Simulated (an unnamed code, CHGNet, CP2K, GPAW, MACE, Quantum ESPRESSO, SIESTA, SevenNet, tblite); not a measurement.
**H11C3IN2 (P2_1/c) (68 atoms) in CP2K**

Wanted: CP2K inputs and outputs for H11C3IN2 (P2_1/c) (68 atoms), checked against a plane-wave reference.

Calculated with CP2K 2026.2; the method is named at each step.

## 1. The starting structure

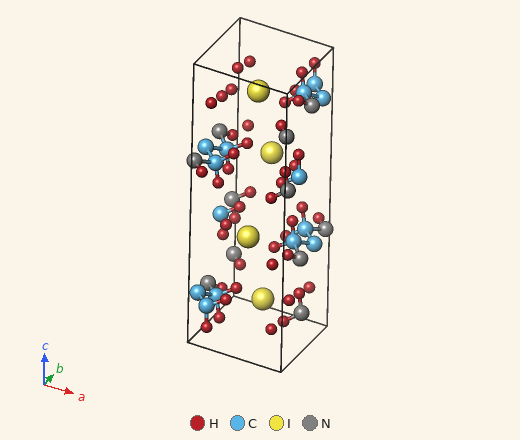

The cell as given, slightly off an axis (hydrogen red, carbon blue, iodine yellow, nitrogen grey). Bonds to atoms that aren't drawn are left out. Some periodic images of atoms are drawn too.

The cell holds 68 atoms: 44 H, 12 C, 4 I and 8 N. Cell: a = 5.015 Å, b = 10.147 Å, c = 14.500 Å, α = 90.0°, β = 103.6°, γ = 90.0°. It derives from H11C3IN2 (P2_1/c), repeated 1×1×1. H11C3IN2, space group P2_1/c, structure from the Crystallography Open Database, 1 x 1 x 1 conventional cells; positions as listed; bonds to H set to neutron lengths (C-H 1.089, N-H 1.015, O-H 0.983, B-H 1.19 Å) where the listed ones are shorter. Then every atom was moved at random, 0.03 Å r.m.s. a Cartesian component (hydrogen 0.6 of that).

The yardstick, on the same geometry:

- method: Kohn-Sham DFT, PBE, PAW, plane waves (unnamed code); cutoff 420 eV, Γ point, fermi-dirac smearing of 0.05 eV; PAW set soft_2
- r.m.s. force component: 1.384 eV/Å
- longest force: 6.69 eV/Å
- pressure: 3.772 GPa
- gap (highest filled to lowest empty level): 4.365 eV
- SCF cycles: 8
- time: 2.3 s on 8 threads of Arm Neoverse V2, shared host
- CPU time: 15 s

## 2. PBE, DZVP-UZH, 600/50 Ry, diagonalisation

Method: Kohn-Sham DFT, PBE, GTH-PBE pseudopotentials, Gaussian and plane waves, DZVP-MOLOPT (UZH set), diagonalisation.

File input.inp:

```
&GLOBAL
  PROJECT cell
  RUN_TYPE ENERGY_FORCE
  PRINT_LEVEL LOW
&END GLOBAL
&FORCE_EVAL
  METHOD QS
  STRESS_TENSOR ANALYTICAL
  &DFT
    BASIS_SET_FILE_NAME BASIS_MOLOPT_UZH
    POTENTIAL_FILE_NAME POTENTIAL_UZH
    &MGRID
      CUTOFF 600
      REL_CUTOFF 50
      NGRIDS 5
    &END MGRID
    &QS
      EPS_DEFAULT 1.0E-12
    &END QS
    &SCF
      SCF_GUESS ATOMIC
      EPS_SCF 1.0E-06
      MAX_SCF 200
      ADDED_MOS 14
      &DIAGONALIZATION
        ALGORITHM STANDARD
      &END DIAGONALIZATION
      &SMEAR ON
        METHOD FERMI_DIRAC
        ELECTRONIC_TEMPERATURE [K] 580
      &END SMEAR
      &MIXING
        METHOD BROYDEN_MIXING
        ALPHA 0.3
        NBROYDEN 8
      &END MIXING
      &PRINT
        &RESTART OFF
        &END RESTART
      &END PRINT
    &END SCF
    &XC
      &XC_FUNCTIONAL PBE
      &END XC_FUNCTIONAL
    &END XC
    &PRINT
      &MULLIKEN ON
      &END MULLIKEN
      &LOWDIN ON
      &END LOWDIN
      &MO ON
        EIGENVALUES T
        OCCUPATION_NUMBERS T
        MO_INDEX_RANGE 69 92
        &EACH
          QS_SCF 0
        &END EACH
        ADD_LAST NUMERIC
      &END MO
    &END PRINT
  &END DFT
  &SUBSYS
    &CELL
      A 5.01520 0.00000 0.00000
      B 0.00000 10.14700 0.00000
      C -3.40914 0.00000 14.09395
    &END CELL
    &TOPOLOGY
      COORD_FILE_NAME structure.xyz
      COORD_FILE_FORMAT XYZ
    &END TOPOLOGY
    &KIND H
      BASIS_SET DZVP-MOLOPT-PBE-GTH-q1
      POTENTIAL GTH-PBE-q1
    &END KIND
    &KIND C
      BASIS_SET DZVP-MOLOPT-PBE-GTH-q4
      POTENTIAL GTH-PBE-q4
    &END KIND
    &KIND I
      BASIS_SET DZVP-MOLOPT-PBE-GTH-q7
      POTENTIAL GTH-PBE-q7
    &END KIND
    &KIND N
      BASIS_SET DZVP-MOLOPT-PBE-GTH-q5
      POTENTIAL GTH-PBE-q5
    &END KIND
  &END SUBSYS
  &PRINT
    &FORCES ON
    &END FORCES
    &STRESS_TENSOR ON
    &END STRESS_TENSOR
  &END PRINT
&END FORCE_EVAL
```

File structure.xyz:

```xyz
68

H -0.88259 9.49394 4.13249
H 4.14741 4.38168 2.94113
H 2.43981 0.70014 9.93116
H -2.53404 5.75284 11.18750
H 3.15160 0.01076 5.28439
H 0.13662 5.06386 1.74511
H -1.56780 10.13097 8.80703
H 1.42027 5.10983 12.38915
H -0.43663 9.33494 5.73455
H 3.76171 4.28244 1.31158
H 2.07273 0.80760 8.36293
H -2.15551 5.90880 12.81662
H 3.18797 3.65485 4.91259
H 0.12840 8.71840 2.12579
H -1.61626 6.52026 9.17262
H 1.50557 1.47548 11.96435
H -0.38719 4.40299 5.20856
H 3.72278 9.51352 1.84490
H 2.00883 5.69815 8.88920
H -2.13006 0.63561 12.22129
H 2.64965 5.54026 6.11283
H 0.65598 0.49274 0.92766
H -1.06375 4.62663 7.97760
H 0.96585 9.66167 13.16079
H 2.07492 5.70921 4.45947
H 1.21893 0.62800 2.58159
H -0.44564 4.46569 9.61954
H 0.39052 9.54924 11.50870
H -0.83435 6.96723 3.89035
H 4.15179 1.90114 3.18735
H 2.45795 3.21934 10.25448
H -2.56993 8.26443 10.91957
H -0.36637 6.88413 5.56373
H 3.66613 1.81611 1.46394
H 1.98105 3.29006 8.54291
H -2.03790 8.29791 12.60535
H 2.10126 8.19015 4.45510
H 1.16863 3.13339 2.57454
H -0.56030 1.95512 9.64759
H 0.45439 7.02365 11.50940
H 2.53797 8.05662 6.20317
H 0.74818 2.98555 0.85748
H -0.95957 2.09140 7.88796
H 0.87140 7.14998 13.25085
C 2.96228 5.62702 5.08721
C 0.35614 0.55037 1.98936
C -1.36897 4.49766 8.96262
C 1.26610 9.55036 12.14490
C 3.81443 6.86901 4.91132
C -0.44943 1.79460 2.12776
C 2.77122 3.23801 9.13950
C 2.04993 8.34104 11.92616
C 2.97001 8.12886 5.13485
C 0.28827 3.06348 1.88408
C -1.34867 2.02737 8.86524
C 1.24961 7.10676 12.26822
[... 8 atom lines left out ...]
N 3.73261 4.39182 4.69681
N -0.45401 9.49353 2.31690
N -2.16447 5.66050 9.41208
N 2.04790 0.61704 11.74646
```

The run is started by

```sh
$ OMP_NUM_THREADS=1 mpirun -np 4 cp2k.psmp -i input.inp > output.txt
```

Numbers of over 12 decimals in the logs are rounded to 6 here.

The log of the run:

```text
CP2K| version string:                                       CP2K version 2026.2
 CP2K| Input file name                                                 input.inp
 GLOBAL| Basis set file name                                    BASIS_MOLOPT_UZH
 GLOBAL| Potential file name                                       POTENTIAL_UZH
 GLOBAL| Run type                                                   ENERGY_FORCE
 GLOBAL| Total number of message passing processes                             4
 GLOBAL| Number of threads for this process                                    1
 TOTAL NUMBERS AND MAXIMUM NUMBERS
  Total number of            - Atomic kinds:                                   4
                             - Atoms:                                         68
                             - Shell sets:                                    68
                             - Shells:                                       252
                             - Primitive Cartesian functions:                336
                             - Cartesian basis functions:                    556
                             - Spherical basis functions:                    532
  Maximum angular momentum of- Orbital basis functions:                        2
                             - Local part of the GTH pseudopotential:          2
                             - Non-local part of the GTH pseudopotential:      4
 SCF PARAMETERS         Density guess:                                    ATOMIC
                        max_scf:                                             200
                        eps_scf:                                        1.00E-06
                        added MOs                                        14    0
                        Mixing method:                            BROYDEN_MIXING
                                                charge density mixing in g-space
                        Smear method:                                FERMI_DIRAC
                        Electronic temperature [K]:                        580.0
                        Electronic temperature [a.u.]:                  1.84E-03
                        Accuracy threshold:                             1.00E-10
 Extrapolation method: initial_guess
 Number of electrons:                                                        160
 Number of occupied orbitals:                                                 80
 Number of molecular orbitals:                                                94
 Number of orbital functions:                                                532
 Number of independent orbital functions:                                    532
 SCF WAVEFUNCTION OPTIMIZATION
  Step     Update method      Convergence         Total energy    Change
     1 NoMix/Diag. 0.30E+00     0.81145822      -218.1148745798 -2.18E+02
     2 Broy./Diag. 0.30E+00     0.13948320      -199.0402743976  1.91E+01
     3 Broy./Diag. 0.30E+00     0.09093252      -212.5036286897 -1.35E+01
     4 Broy./Diag. 0.30E+00     0.03915844      -219.4437666158 -6.94E+00
     5 Broy./Diag. 0.30E+00     0.01110109      -219.9696980797 -5.26E-01
     6 Broy./Diag. 0.30E+00     0.00453965      -219.9669378914  2.76E-03
     7 Broy./Diag. 0.30E+00     0.00230530      -219.9055085615  6.14E-02
[...]
16 Broy./Diag. 0.30E+00     0.00000474      -219.9285296072 -7.65E-05
    17 Broy./Diag. 0.30E+00     0.00000135      -219.9285478597 -1.83E-05
    18 Broy./Diag. 0.30E+00     0.00000089      -219.9285637605 -1.59E-05
  *** SCF run converged in    18 steps ***
  Electronic density on regular grids:       -159.9999999999        0.0000000001
  Core density on regular grids:              159.9999999998       -0.0000000002
  Total charge density on r-space grids:       -0.0000000001
  Total charge density g-space grids:          -0.0000000001
  Overlap energy of the core charge distribution:               1.66596e-05
  Self energy of the core charge distribution:               -519.371159
  Core Hamiltonian energy:                                    153.204600
  Hartree energy:                                             212.977988
  Exchange-correlation energy:                                -66.740009
  Electronic entropic energy:                                  -0.000000
  Fermi energy:                                                 0.121392
  Total energy:                                              -219.928564
  Total energy (extrapolated to T->0):                       -219.928564
 MO| EIGENVALUES AND OCCUPATION NUMBERS
 MO|
 MO|  Index      Eigenvalue [a.u.]        Eigenvalue [eV]             Occupation
 MO|     69              -0.017634              -0.479848               2.000000
 MO|     70              -0.014797              -0.402637               2.000000
 MO|     71              -0.006740              -0.183395               2.000000
 MO|     72              -0.003829              -0.104195               2.000000
 MO|     73              -0.001848              -0.050274               2.000000
 MO|     74               0.000356               0.009681               2.000000
[...]
MO|     90               0.248676               6.766805               0.000000
 MO|     91               0.253634               6.901723               0.000000
 MO|     92               0.257598               7.009585               0.000000
 MO| Sum:                                                             160.000000
 MO| E(Fermi):            0.121392 a.u.          3.303240 eV
 MO| Band gap:            0.168505 a.u.          4.585266 eV
 !-----------------------------------------------------------------------------!
                     Mulliken Population Analysis
 #  Atom  Element  Kind  Atomic population                           Net charge
       1     H        1          0.722446                              0.277554
       2     H        1          0.709669                              0.290331
       3     H        1          0.723270                              0.276730
       4     H        1          0.699828                              0.300172
       5     H        1          0.876262                              0.123738
       6     H        1          0.877515                              0.122485
[...]
# Total charge                            160.000000                 -0.000000
 !-----------------------------------------------------------------------------!
 LOWDIN POPULATION ANALYSIS
 #  Atom  Element  Kind  Atomic population                           Net charge
[...]
66     N        4          4.868891                              0.131109
      67     N        4          4.883731                              0.116269
      68     N        4          4.881091                              0.118909
 # Total charge                            160.000000                 -0.000000
 ENERGY| Total FORCE_EVAL ( QS ) energy [hartree]           -219.928559
 FORCES| Atomic forces [hartree/bohr]
 FORCES|   Atom     x               y               z               |f|
 FORCES|      1  1.15675556E-02  6.08161416E-03 -3.68668139E-02   3.91146563E-02
 FORCES|      2 -1.37234199E-02  1.13863074E-02  4.43666975E-02   4.78161489E-02
 FORCES|      3 -2.25488879E-02 -9.72973259E-03  7.62369469E-02   8.00948944E-02
 FORCES|      4 -7.68280209E-03 -5.79054412E-03 -1.87242483E-02   2.10512071E-02
 FORCES|      5 -2.05481779E-02  3.25133858E-02  1.10896376E-02   4.00290885E-02
 FORCES|      6  2.27578451E-02  3.71946244E-02 -3.87324709E-03   4.37762680E-02
[...]
FORCES|     66  5.00172657E-02  4.53168852E-02  5.76570011E-02   8.87675432E-02
 FORCES|     67  4.05077778E-02  9.27263864E-03  2.01750789E-02   4.61941089E-02
 FORCES|     68 -6.21338545E-02 -5.32039950E-03 -3.81500440E-02   7.31050504E-02
 FORCES| Sum     1.33189667E-04  7.75411079E-05  1.64102046E-04
 FORCES| Total atomic force                                       2.25125726E-04
 STRESS| Analytical stress tensor [bar]
 STRESS|                        x                   y                   z
 STRESS|      x        6.12598576735E+04  -1.70810285057E+03   3.95049181941E+03
 STRESS|      y       -1.70810285057E+03   1.83483867112E+04  -1.99229034841E+02
 STRESS|      z        3.95049181941E+03  -1.99229034841E+02   4.17185774767E+04
 STRESS| 1/3 Trace                                             4.04422739538E+04
```

Banners, paths, timers and routine set-up lines are dropped from the logs unmarked, and long logs keep their key lines alone; longer cuts are marked.

Against the reference:

| Item | Value |
| --- | --- |
| r.m.s. force component | 1.44 eV/Å |
| r.m.s. difference of force components | 88.57 meV/Å |
| longest difference of force vectors | 390.1 meV/Å |
| force difference over r.m.s. force | 6.401 % |
| slope of forces against the reference's | 1.04 |
| correlation of force components | 0.9988 |
| gap (highest filled to lowest empty level) | 4.585 eV |
| gap difference | 0.2198 eV |
| pressure | 4.044 GPa |
| pressure difference | 0.2727 GPa |

Length of the force difference by element (eV/Å):

```csv
element,atoms,mean,most
C,12,0.094,0.14
H,44,0.13,0.39
I,4,0.060,0.062
N,8,0.19,0.31
```

Levels nearest the highest filled one (eV from it): -0.83, -0.75, -0.53, -0.45, -0.40, -0.34, -0.25, -0.20, -0.08, -0.05, -0.04, 0.00, 4.59, 4.98, 5.17, 5.27, 5.37, 5.56, 5.88, 5.99, 6.09, 6.42, 6.56, 6.66.

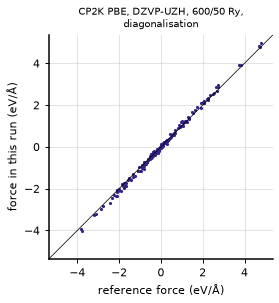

Force components against those of the reference; the line marks equality.

A closer look about N63, whose charge lies farthest from its element's mean: 11 atoms, nearest first, numbered in the order of the input, with positions taken from that point.

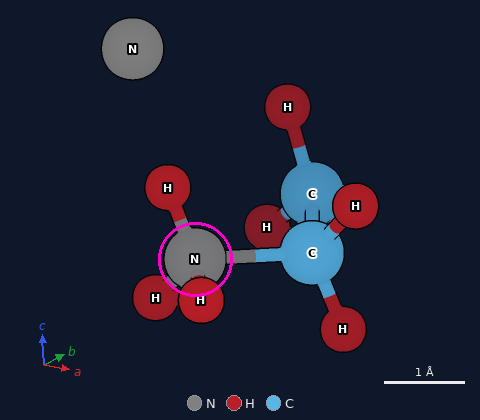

The atoms of the table, within 2.8 Å (arrows a, b, c point along x, y, z); some may hide others; the central atom is ringed.

```csv
atom,x,y,z,distance (Å),bonds,Mulliken charge (e),Fx,Fy,Fz (eV/Å)
N63,0.00,0.00,0.00,0.00,4,-0.07,1.88,3.94,-3.26
H3,-0.37,-0.01,0.90,0.97,1,0.28,-1.16,-0.50,3.92
H7,0.63,-0.73,-0.23,0.99,1,0.11,1.25,-2.34,-0.36
H11,-0.74,0.10,-0.67,1.01,1,0.14,-1.04,-0.39,-1.17
C55,0.85,1.32,-0.17,1.58,4,-0.15,-1.74,-0.72,2.26
H39,1.64,1.25,0.61,2.15,1,0.12,-0.14,0.12,-0.46
H43,1.24,1.38,-1.15,2.18,1,0.12,0.68,-0.42,-1.43
C51,-0.04,2.53,0.10,2.53,4,-0.17,4.77,-0.05,4.83
H35,-0.83,2.58,-0.49,2.76,1,0.08,-3.92,0.09,-2.96
H31,-0.36,2.51,1.22,2.81,1,0.11,0.27,-0.02,-1.57
N68,-0.77,-0.09,2.71,2.82,3,-0.41,-3.20,-0.27,-1.96
```

Forces lie 6.4 % from the reference's.

## 3. PBE, SZV-MOLOPT-SR, 600/50 Ry, TRS4 filter 1e-05, SCF 1e-06

Method: Kohn-Sham DFT, PBE, GTH-PBE pseudopotentials, Gaussian and plane waves, SZV-MOLOPT-SR-GTH, linear-scaling purification of the density matrix.

File input.inp:

```
&GLOBAL
  PROJECT cell
  RUN_TYPE ENERGY_FORCE
  PRINT_LEVEL LOW
&END GLOBAL
&FORCE_EVAL
  METHOD QS
  STRESS_TENSOR ANALYTICAL
  &DFT
    BASIS_SET_FILE_NAME BASIS_MOLOPT
    POTENTIAL_FILE_NAME GTH_POTENTIALS
    &MGRID
      CUTOFF 600
      REL_CUTOFF 50
      NGRIDS 5
    &END MGRID
    &QS
      EPS_DEFAULT 1.0E-10
      LS_SCF T
    &END QS
    &LS_SCF
      PURIFICATION_METHOD TRS4
      EPS_FILTER 1.0E-05
      EPS_SCF 1.0E-06
      MAX_SCF 60
      S_PRECONDITIONER ATOMIC
      MIXING_FRACTION 0.45
      REPORT_ALL_SPARSITIES F
    &END LS_SCF
    &XC
      &XC_FUNCTIONAL PBE
      &END XC_FUNCTIONAL
    &END XC
    &PRINT
      &MULLIKEN ON
      &END MULLIKEN
    &END PRINT
  &END DFT
  &SUBSYS
    &CELL
      A 5.01520 0.00000 0.00000
      B 0.00000 10.14700 0.00000
      C -3.40914 0.00000 14.09395
    &END CELL
    &COORD
      SCALED
      H 0.02333 0.93564 0.29321
      H 0.96882 0.43182 0.20868
      H 0.96547 0.06900 0.70464
      H 0.03431 0.56695 0.79378
      H 0.88328 0.00106 0.37494
      H 0.11141 0.49905 0.12382
      H 0.11216 0.99842 0.62488
      H 0.88073 0.50358 0.87904
      H 0.18952 0.91997 0.40688
      H 0.81332 0.42204 0.09306
      H 0.81664 0.07959 0.59337
      H 0.18836 0.58232 0.90937
      H 0.87260 0.36019 0.34856
      H 0.12813 0.85921 0.15083
      H 0.12013 0.64258 0.65082
      H 0.87725 0.14541 0.84890
      H 0.17401 0.43392 0.36956
      H 0.83128 0.93757 0.13090
      H 0.82928 0.56156 0.63071
      H 0.16472 0.06264 0.86713
[... 44 atom lines left out ...]
      N 0.97079 0.43282 0.33325
      N 0.02122 0.93560 0.16439
      N 0.02237 0.55785 0.66781
      N 0.97488 0.06081 0.83344
    &END COORD
    &KIND H
      BASIS_SET SZV-MOLOPT-SR-GTH-q1
      POTENTIAL GTH-PBE-q1
    &END KIND
    &KIND C
      BASIS_SET SZV-MOLOPT-SR-GTH-q4
      POTENTIAL GTH-PBE-q4
    &END KIND
    &KIND I
      BASIS_SET SZV-MOLOPT-SR-GTH-q7
      POTENTIAL GTH-PBE-q7
    &END KIND
    &KIND N
      BASIS_SET SZV-MOLOPT-SR-GTH-q5
      POTENTIAL GTH-PBE-q5
    &END KIND
  &END SUBSYS
  &PRINT
    &FORCES ON
    &END FORCES
    &STRESS_TENSOR ON
    &END STRESS_TENSOR
  &END PRINT
&END FORCE_EVAL
```

The run is started by

```sh
$ OMP_NUM_THREADS=1 cp2k.psmp -i input.inp > output.txt
```

The log of the run:

```text
CP2K| version string:                                       CP2K version 2026.2
 CP2K| Input file name                                                 input.inp
 GLOBAL| Basis set file name                                        BASIS_MOLOPT
 GLOBAL| Potential file name                                      GTH_POTENTIALS
 GLOBAL| Run type                                                   ENERGY_FORCE
 GLOBAL| Total number of message passing processes                             1
 GLOBAL| Number of threads for this process                                    1
[... lines left out ...]
 Re-scaling the density matrix to get the right number of electrons
[... lines left out ...]
 SCF run converged in     7 steps.
[... lines left out ...]
      68     N        4          5.559503                             -0.559503
 # Total charge                            159.999775                  0.000225
 !-----------------------------------------------------------------------------!
 ENERGY| Total FORCE_EVAL ( QS ) energy [hartree]           -219.030628
 FORCES| Atomic forces [hartree/bohr]
 FORCES|   Atom     x               y               z               |f|
 FORCES|      1  3.13714817E-02  1.19882611E-02 -9.17367046E-02   9.76908964E-02
 FORCES|      2 -3.47152700E-02  1.63756932E-02  1.02874177E-01   1.09801683E-01
 FORCES|      3 -4.61496144E-02 -1.39009476E-02  1.41714461E-01   1.49686378E-01
[...]
FORCES|     67  3.89723173E-02  1.81594783E-02  4.83767830E-02   6.47218765E-02
 FORCES|     68 -6.79851193E-02 -3.56124095E-04 -6.45214167E-02   9.37289522E-02
 FORCES| Sum     9.16013976E-05  4.68199373E-05  7.74130700E-04
 FORCES| Total atomic force                                       7.80936146E-04
 STRESS| Analytical stress tensor [bar]
 STRESS|                        x                   y                   z
 STRESS|      x        1.05777237552E+05  -2.82031487663E+03   2.17069573984E+03
 STRESS|      y       -2.82031487663E+03   7.91565683831E+04  -1.10581812785E+02
 STRESS|      z        2.17069573984E+03  -1.10581812785E+02   4.17248167304E+04
 STRESS| 1/3 Trace                                             7.55528742218E+04
```

Numbers from this run, and their distance from the reference:

| Item | Value |
| --- | --- |
| r.m.s. force component | 2.052 eV/Å |
| r.m.s. difference of force components | 929.3 meV/Å |
| longest difference of force vectors | 3767 meV/Å |
| force difference over r.m.s. force | 67.16 % |
| slope of forces against the reference's | 1.374 |
| correlation of force components | 0.9266 |
| pressure | 7.555 GPa |
| pressure difference | 3.784 GPa |
| energy less the same-level run's | -0.0152 meV/atom |
| r.m.s. force difference from the same-level run | 2.001 meV/Å |

This is a coarse setting, run to see what it loses.

Against the first run (6.4 %), the force difference from the reference is 67 % (7 SCF steps against 18).

[end of part 1 of 3]

[Also dropped from logs without a mark: logging warnings of Python, and SIESTA's first energy breakdown and zero terms.]

[Logs are printed without paths, hosts, clocks, repeated set-up lines and the standing remarks that a program may print on its own settings, such as how far it seeks lower states.]

[Hosts, paths, dates, database ids (printed as entryN), source tags and the programs' standing remarks are cut or masked in the printed files.]

[This study's Quantum ESPRESSO runs used version 7.5.]
